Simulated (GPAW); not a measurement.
# Band structure of BiTeI

BiTeI (space group P3m1, No. 156), a = 4.339 Å and c = 6.854 Å. The plot shows bands taken from an LDA calculation by GPAW (a plane-wave cutoff of 450 eV). Dots are the computed points. Zero is the top of the valence band.

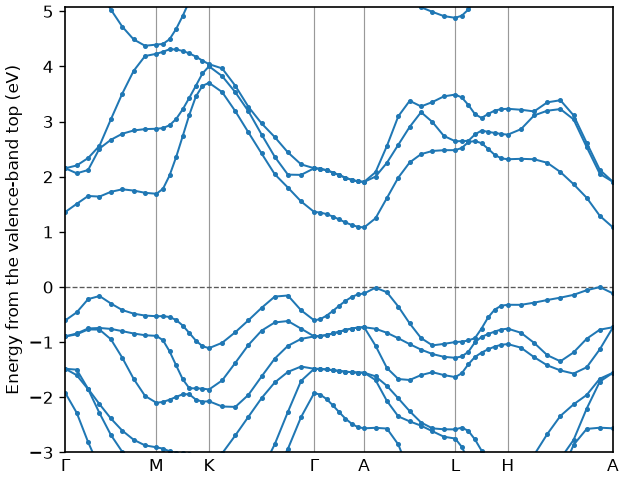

**Where on the path is the highest filled state?** Between A and H (about 12 % of the way from A). Another maximum, between A and L (about 13 % of the way from A), lies only 11 meV lower.

**Where does the lowest empty state lie?** At A.

**Is the gap on this path direct, and how large is it?** Indirect, 1.08 eV; the smallest vertical gap is 1.20 eV.

Gaps from LDA tend to fall short of measured ones, often by a third or more. The run leaves out spin–orbit coupling, which for Bi and I splits and shifts bands noticeably.

Wall times in the study that this comes from, which may hold more runs than are used here (GPAW, LDA, BiTeI, 3 atoms, cutoff 450 eV), all on 8 MPI ranks of Arm Neoverse V2, shared host:

| run | k-mesh | wall time |
| --- | --- | --- |
| SCF | 6×6×4 | 5.5 s |
| bands | – | 9.1 s |

Each time is that of one step. Some steps read the files of earlier runs, which need not all be listed here.
